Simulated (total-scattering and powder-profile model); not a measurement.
# Thermal motion in the pair distribution function of Ca₃SiO

Ca₃SiO (space group Pnma, No. 62); a = 6.666 Å, b = 9.426 Å and c = 6.676 Å. G(r) was computed for X-rays from the same positions with three strengths of thermal motion, and cut at Q = 24 Å⁻¹.

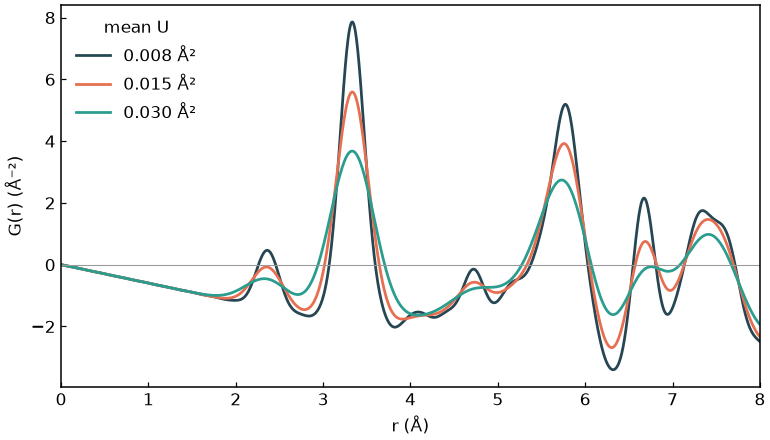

The highest peak shown, at 3.33 Å, sinks from 7.9 to 3.7 Å⁻² as the mean square displacement of the atoms (along one direction) goes from 0.008 to 0.030 Å². A pair's distance spreads by the displacements of both atoms, so its peak has the variance Uᵢ + Uⱼ; the number of pairs, and with it the area, stays. In this model the atoms move independently. Real neighbours move partly together, which keeps the first peaks sharper.
